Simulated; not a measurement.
Ca: single-point calculation

The run: single-point calculation of Ca (1 atom in the cell). Method and program: DFT r2SCAN, scalar-relativistic, plane waves, PAW, no spin polarisation.

The structure was made by a generator, so it may or may not be a known phase. Figures and captions count atoms from 1; the log counts them from 0 in places.

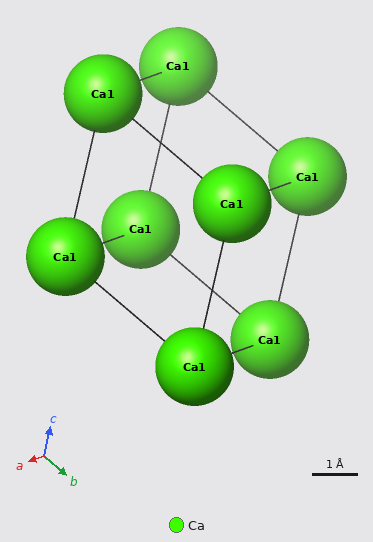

Fig. 1: The input geometry (spheres-only view of the cell of the calculation, seen slightly off an axis; atoms are numbered from 1 in the order of the input).

## Results in brief

```json
{"quantity": "outcome", "value": "converged"}
{"quantity": "space group (tolerance 0.01 Å)", "value": "Fm-3m (225)"}
{"quantity": "electrons treated", "value": "10"}
{"quantity": "free energy", "value": "−1821.6758 eV"}
{"quantity": "Fermi energy", "value": "4.968 eV"}
{"quantity": "gap on the k-point mesh", "value": "none (metallic)"}
{"quantity": "pressure", "value": "0.41 GPa"}
{"quantity": "largest force (length of the vector)", "value": "under 0.001 eV/Å"}
{"quantity": "hardware", "value": "1 thread of AMD EPYC (Zen 3), 16 GiB of memory available, shared host"}
{"quantity": "wall time", "value": "1.8 min"}
{"quantity": "peak memory", "value": "0.83 GiB"}
```

## The input
```yaml
crystal:
  lattice:
    - [-1.954690256, 1.954690256, 2.7613153268]
    - [1.954690256, -1.954690256, 2.7613153268]
    - [1.954690256, 1.954690256, -2.7613153268]
  atoms:
    - { symbol: Ca, position: [0.0, 0.0, 0.0] }
basis:
  ecutwfc: 500
kpoints:
  mp_grid: { grid: [20, 20, 20] }
  band_path:
    path:
      - [[0.0, 0.0, 0.0], [0.0, 0.0, 0.5], [0.25, 0.25, 0.25], [0.0, 0.5, 0.0], [0.0, 0.0, 0.0], [0.5, 0.5, -0.5], [0.37527485, 0.62472515, -0.37527485]]
      - [[-0.37527485, 0.37527485, 0.37527485], [0.0, 0.0, 0.0]]
      - [[0.0, 0.0, 0.5], [-0.2505497, 0.2505497, 0.5]]
      - [[0.5, 0.5, -0.2505497], [0.5, 0.5, -0.5]]
    npoints: 14
hamiltonian:
  xc: r2scan
scf:
  occupations: { method: gaussian, width: 0.1 }
  n_extra_bands: 6
output:
  forces: true
  stress: true
  eigenvalues: true
  populations: true
  dos: { projected: true, de: 0.02, nscf_kmesh: { grid: [24, 24, 24] } }
  bader: true
  write_density: true
  write_potential: true
  elf: true
  volumetric_format: npy
```

Launched with:
```bash
dft run input.yaml --threads 1 --pin off --max-ram 2560MiB --backend cpu --events-out ev --progress --plain --runs-dir out
```

## The program's output
```
scf.n_extra_bands = 6 over 5 filled bands (N_el = 10.0): the run solves 11 bands
Engine: dft, x86_64-unknown-linux-gnu
Pseudopotentials: kind: paw
Pseudopotential: Ca, paw, valence charge 10, recommended cutoff 500 eV (meta_gga), Ca.paw
Functional definition: r2SCAN
  parameter k0 = 0.174
  parameter k1 = 0.065
  parameter a1 = 4.9479
  exchange = r2scan_x(k0 = k0, k1 = k1, a1 = a1)
  correlation = r2scan_c
Crystal: 1 atoms, lattice volume = 42.202 Å³
Basis set: ecut = 500 eV, 1067 PW (Γ), exchange–correlation on 120×120×120 points (64 copies of the dense FFT grid, shifted against one another)
Bands: 11, of which v1, the nominal top of the filled ones, is band 5 counted from 1 (4 counted from 0)
Symmetry: 16 space group operations
Space group: I4/mmm (ITA 139), of the structure as read, at distance tolerance 3.5e-5 Å
k-points: 641 of 8000
Non-local potential: Ca, projectors of the file, l = 0: 3, l = 1: 2, l = 2: 2
PAW form: soft (Blöchl's): semilocal exchange-correlation on the pseudo side does not see the compensation charge
PAW frozen core: Ca, regenerated for the run's functional (the file was generated under x = pbe(κ = 0.804, μ = 0.2195149727645171), c = pbe(β = 0.06672455060314922))
PAW one-centre angular grid: Ca, 302 points (default); XC on 160 Gauss nodes
Initial density: superposition of atomic densities (neutral atoms: chi_scale 0, normalization atom), corrected by the library's trained network
Initial wavefunctions: pseudopotential atomic-orbital guess
Functional: x = r2scan, c = r2scan; τ floored in thin density (d = 2e-4 eV/Å³)
SCF iter   1: F=—  HF=-1821.657933 eV  |F-HF|=—  |Δ(HF+E_count)|=         —  Δρ=4.47e-3  dr2=8.80e-3  dr2_τ=1.15e-3  ethr=1.77e-3  ⟨swp⟩=7.1  Hψ=58351  notcnv=0
preconditioner: auto → none  [metal: Δε(μ)=0.006 eV  Ē_g=5.067 eV  σ=0.100 eV  W_gap=0.03  n_scr=8 (ndim 8)  ℏωp=8.1 eV  f_vac=0.000  D(μ)=1.20/eV (n_scr^D=8)  sad-step TF]
SCF iter   2: F=—  HF=-1821.676127 eV  |F-HF|=—  |Δ(HF+E_count)|=   1.82e-2  Δρ=2.39e-3  dr2=3.17e-3  dr2_τ=6.22e-5  ethr=8.80e-5  ⟨swp⟩=3.0  Hψ=17871  notcnv=0  defer=683
SCF iter   3: F=—  HF=-1821.675799 eV  |F-HF|=—  |Δ(HF+E_count)|=   3.28e-4  Δρ=2.47e-4  dr2=3.47e-5  dr2_τ=9.01e-6  ethr=3.17e-5  ⟨swp⟩=2.3  Hψ=11840  notcnv=0  defer=683
SCF iter   4: F=—  HF=-1821.675843 eV  |F-HF|=—  |Δ(HF+E_count)|=   4.38e-5  Δρ=6.76e-5  dr2=1.82e-6  dr2_τ=2.92e-7  ethr=3.47e-7  ⟨swp⟩=2.0  Hψ=9081  notcnv=0  defer=683
iter 5 did not close the SCF: its close was put off for the readings that it lacked (scf_convergence_deferred on its scf_iter line)
SCF iter   5: F=-1821.675842 eV  HF=-1821.675842 eV  |F-HF|=6.39e-8  |Δ(HF+E_count)|=   6.34e-7  Δρ=1.84e-5  dr2=8.06e-8  dr2_τ=1.20e-8  ethr=1.82e-8  ⟨swp⟩=2.8  Hψ=9635  notcnv=0  defer=683
SCF iter   6: F=-1821.675842 eV  HF=-1821.675842 eV  |F-HF|=2.26e-10  |Δ(HF+E_count)|=   8.12e-8  Δρ=2.43e-6  dr2=2.47e-9  dr2_τ=2.56e-10  ethr=8.06e-10  ⟨swp⟩=9.5  Hψ=45568  notcnv=0
SCF 1 converged in 6 iterations: F = -1821.675842 eV  dr2 = 2.47e-9
  greatest PAW one-centre occupation: 0.995 electrons in one spin orbital (limit 2), on the Ca atom at site 0 (counted from 0), in its partial waves of l = 0
NSCF: frozen V_eff on 130 k-points
NSCF: frozen V_eff on 1063 k-points
SCF converged after 6 iterations
Free energy (F): -1821.675842 eV
Harris-Foulkes:  -1821.675842 eV  (|F-HF|=2.26e-10)
Internal energy: -1821.669684 eV  (E = F + TS)
E sigma→0 (E₀):  -1821.672763 eV
Entropy (-TS):   -0.006158 eV (-6.158 meV/atom)
Fermi energy:    4.967973 eV
--- Per-component energies (eV) ---
  E_band       = -183.947971
  E_kinetic    = 275.100847
  E_local      = -846.339157  (includes V_loc(G=0)·N_el)
  E_nonlocal   = 63.162441
  E_hartree    = 282.480425
  E_xc         = -134.884485
  E_vxc        = -191.243838  (∫ρ·V_xc dr)
  E_paw        = -863.680643  (= ΣΔE_a)
  E_vpaw       = -61.160243  (= ΣTr[D̂ρ^β])
  E_aug_tail   = -0.000004  (compensation charges beyond the density's cutoff)
  E_vtau       = 11.571675  (kinetic-family band-sum trace: ∫τ·v_τ [+ j·A + Jᵃ·Aᵃ] dr)
  E_ewald      = -597.288442
  E_core_change = -0.220665  (= ΣΔE_core)
  E_smearing   = -0.006158  (= −TS)
  E_closure    = -0.000000  (closes the sum)
  Σ components = -1821.675842   (vs F -1821.675842, Δ=0.00e0)
--- Forces (eV/Å), atoms counted from 1 ---
  atom   1  Ca    -0.00000000    -0.00000000     0.00000000
  max |Σ_I F_I| component: 1.08e-32 eV/Å
--- Stress (GPa, compression-positive) ---
        0.409077       0.000000       0.000000
        0.000000       0.409077       0.000000
        0.000000      -0.000000       0.417358
  P = ⅓ Tr σ = 0.4118 GPa (4.118 kbar)
--- Band table (eV; the first three rows and the last of 641) ---
  k-point 0: bands = ["-38.8221", "-18.8460", "-18.8460", "-18.8459", "0.6822", "7.6708", "7.6708", "7.6758", "8.7950", "8.8016", "14.5675"]
  k-point 1: bands = ["-38.8217", "-18.8495", "-18.8473", "-18.8472", "0.7426", "7.6025", "7.6935", "7.6984", "8.7342", "8.8158", "14.6482"]
  k-point 2: bands = ["-38.8203", "-18.8598", "-18.8510", "-18.8510", "0.9219", "7.4144", "7.7626", "7.7671", "8.5513", "8.8617", "14.8662"]
  k-point 640: bands = ["-38.8030", "-18.9829", "-18.8989", "-18.8989", "4.5689", "5.7249", "5.9140", "9.5033", "9.7116", "9.7116", "11.4360"]
--- Löwdin populations: 1 site ---
  site symbol       q [e]
     0     Ca      9.4664
  spilling = 0.053360 (of n_electrons = 10.000000)
--- Bader charges: 1 site ---
  site symbol  charge [e]  shift [e] shared [e]
     0     Ca      0.0184     0.0000     0.0000
  maxima off the nuclei: 2, with 0.0184 electrons
  on the straight line to a nucleus their density falls by 1.5e-4 of itself; PAW files or a low cutoff
  can make one that falls by little (a run on other files and one at a higher cutoff tell): if they did, read the shared
  charge, to which what the maxima have on the atom's side is counted
  estimated error of the sums over rays = 2.7e-4 e
```

## File bader_charges.tsv
```
# site	symbol	x_ang	y_ang	z_ang	partial_charge_e	electrons	volume_ang3	relative_density_drop	shared_charge_e	partial_wave_shift_e
# quadrature_error_electrons = 2.7e-4
0	Ca	0.0000	0.0000	0.0000	0.01842	19.98158	41.86	-	0.00000	0.00000
-	-	1.9547	0.0000	1.3807	-0.00921	0.00921	0.17	1.53e-4	-	-
-	-	0.0000	1.9547	1.3807	-0.00921	0.00921	0.17	1.53e-4	-	-
```

## File populations.tsv
```
# site	symbol	l	j	q
# orbitals = lowdin
# n_electrons = 10.000000
# spilling = 0.053360
0	Ca	0_3S	-	1.997496
0	Ca	0_4S	-	1.470138
0	Ca	1_3P	-	5.998769
```

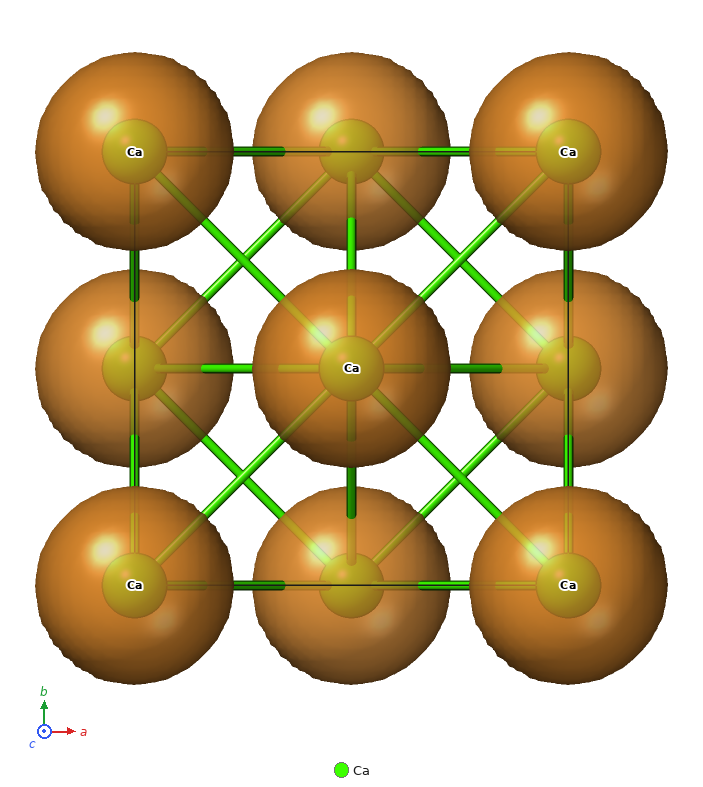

Fig. 2: Isosurface of the valence pseudo-density at 0.1 e/Å³ (orange), seen along the c axis. Sticks mark near contacts. The outline is the cell set on symmetry axes. At this value the density breaks into separate islands; it holds about 80 % of the electrons treated as valence (semicore included). It is pinched off along the Ca–Ca (3.91 Å) contacts. On the grid the lowest density along these lines, outside the cores, is 0.05 e/Å³ (Ca–Ca, 3.91 Å). Core electrons are frozen (PAW), so the fields are smoothed inside the atomic spheres.

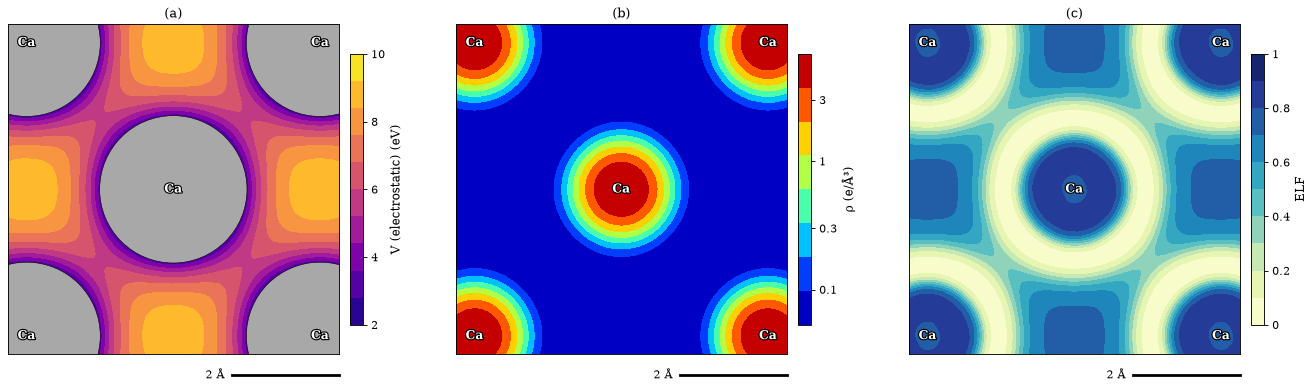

Fig. 3: (a) electrostatic potential energy of an electron; (b) valence charge density (pseudo); (c) ELF on the (010) plane of the conventional cell. Grey discs, where drawn, cover atomic cores. Atoms in the plane: Ca. Ca–Ca (3.91 Å): ρ is about 0.05 e/Å³ halfway; the ELF is about 0.40 at the midpoint (nearly free electrons, as in a simple metal). Away from the nuclei the density in this plane falls to 0.05 e/Å³ at its lowest.  The strong features right at Ca lie inside the PAW spheres (semicore, d or f shells) and say nothing about bonding. Outside the cores the potential energy rises away from the atoms and is highest about 2.7 Å from the nearest atoms; outside the discs it spans about 6 eV, and its zero is arbitrary.

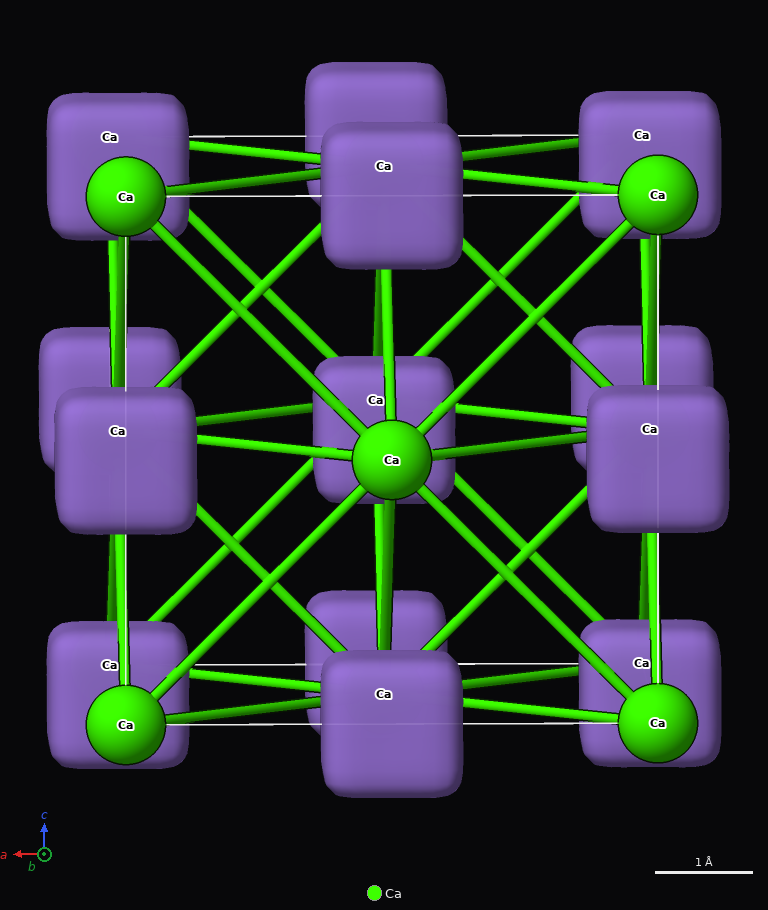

Fig. 4: Isosurface of the electron localisation function at 0.65 (purple), seen at an oblique angle. Only the valence region is drawn (cores and ρ < 0.01 e/Å³ removed). Sticks mark near contacts. The outline is the cell set on symmetry axes.
